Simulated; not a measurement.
The calculation's input:

```
crystal:
  lattice:
    - [3.030446869, 0.0, -0.0807614091]
    - [0.0, 3.030446869, -0.0807614091]
    - [-0.104825265, -0.104825265, 3.9334058173]
  atoms:
    - { symbol: Hg, position: [0.0, 0.0, 0.0] }
    - { symbol: Pt, position: [0.5, 0.5, 0.5] }
basis:
  ecutwfc: 420
kpoints:
  mp_grid: { grid: [14, 14, 12] }
hamiltonian:
  xc: pbe
  pseudopotentials: { kind: paw }
scf:
  occupations: { method: gaussian, width: 0.15 }
output:
  forces: true
  stress: true
  eigenvalues: true
  write_density: true
  write_potential: true
  elf: true
  volumetric_format: npy
```

Launched as:

```sh
dft run input.yaml --threads 1 --pin off --max-ram 2048MiB --backend cpu --events-out ev --progress --plain --runs-dir out
```

Below, planes, directions and counts refer to the conventional cell (a = 4.29 Å, b = 4.29 Å, c = 3.94 Å, α = 90.00°, β = 94.32°, γ = 90.00°).

Space group C2/m; changed on purpose from its base cell (engineering shear strain xz -0.0533, engineering shear strain yz -0.0533).

All numbers below come from DFT PBE, scalar-relativistic, plane waves, PAW.

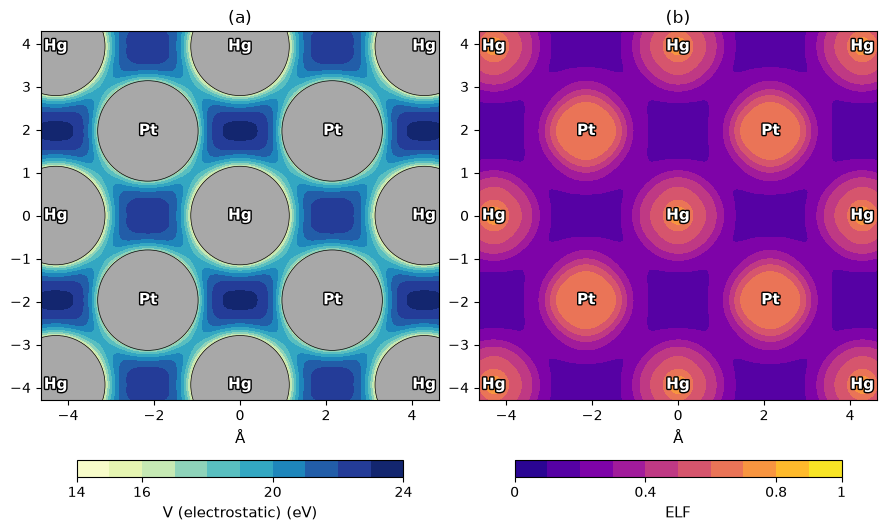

HgPt. (a) electrostatic potential (local pseudopotential plus Hartree) felt by an electron; (b) ELF on the (100) plane of the conventional cell. Grey discs cover the atomic cores in the potential map.

In a PAW calculation such maps are meaningful between the atoms, not at the nuclei.

Interpret the plot.

The plane passes through Hg and Pt nuclei.
Hg–Pt (2.91 Å): the ELF is about 0.20 at the midpoint (no localised pair shows between them).
The features right at Hg and Pt lie inside the PAW spheres, where the map follows smoothed inner orbitals and isn't to be read closely.
Outside the cores the potential energy rises away from the atoms and is highest about 2.0 Å from the nearest atoms; its zero is arbitrary.

The PBE single point behind this (2 atoms in its input) took 54 s (wall time) on one thread of Arm Neoverse N1, with a peak memory of 0.62 GiB. The host was shared, and the program was a development build.
